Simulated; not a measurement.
```cif
data_structure
_symmetry_space_group_name_H-M 'P 1'
_symmetry_Int_Tables_number 1
_cell_length_a 2.6756
_cell_length_b 2.6756
_cell_length_c 17.4550
_cell_angle_alpha 90.000
_cell_angle_beta 90.000
_cell_angle_gamma 60.000
_cell_volume 108.21
loop_
_atom_site_label
_atom_site_type_symbol
_atom_site_fract_x
_atom_site_fract_y
_atom_site_fract_z
_atom_site_occupancy
Rh1 Rh 0.00000 0.00000 0.00000 1
Rh2 Rh 0.00000 0.00000 0.50000 1
Rh3 Rh 0.33333 0.33333 0.12500 1
Rh4 Rh 0.33333 0.33333 0.62500 1
Rh5 Rh 0.00000 0.00000 0.25000 1
Rh6 Rh 0.00000 0.00000 0.75000 1
Rh7 Rh 0.66667 0.66667 0.37500 1
Rh8 Rh 0.66667 0.66667 0.87500 1
```

Space group P6₃/mmc; a structure from a database of computed crystals, not necessarily the ambient phase; computed without spin polarisation; PAW files of the earlier set (soft_1).

Theory: DFT PBEsol, scalar-relativistic, plane waves, PAW.

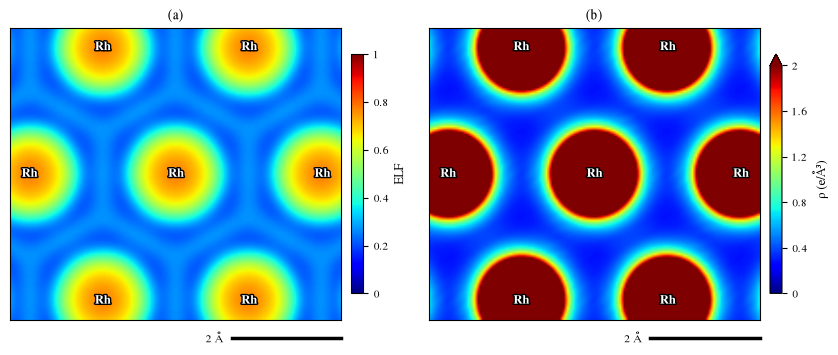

Rh. (a) ELF; (b) valence electron density on the (001) plane of the calculation cell.

In a PAW calculation such maps are meaningful between the atoms, not at the nuclei.

### What does the map show?

The plane passes through Rh nuclei. Rh–Rh (2.68 Å): ρ is about 0.36 e/Å³ halfway; the ELF is about 0.25 at the midpoint: no localised pair shows between them. Between the atoms the lowest density in this plane is 0.28 e/Å³. The features right at Rh lie inside the PAW spheres, where the map follows smoothed inner orbitals and isn't to be read closely.

Timing: the PBEsol single point behind this (8 atoms in its input) took 11 s (wall time) on 4 threads of Arm Neoverse V1, with a peak memory of 0.71 GiB. Command: `dft run input.yaml --threads 4 --pin off --max-ram 8192MiB --backend cpu --events-out ev --progress --plain --runs-dir out`. The host was shared with other jobs. The program was a development build.
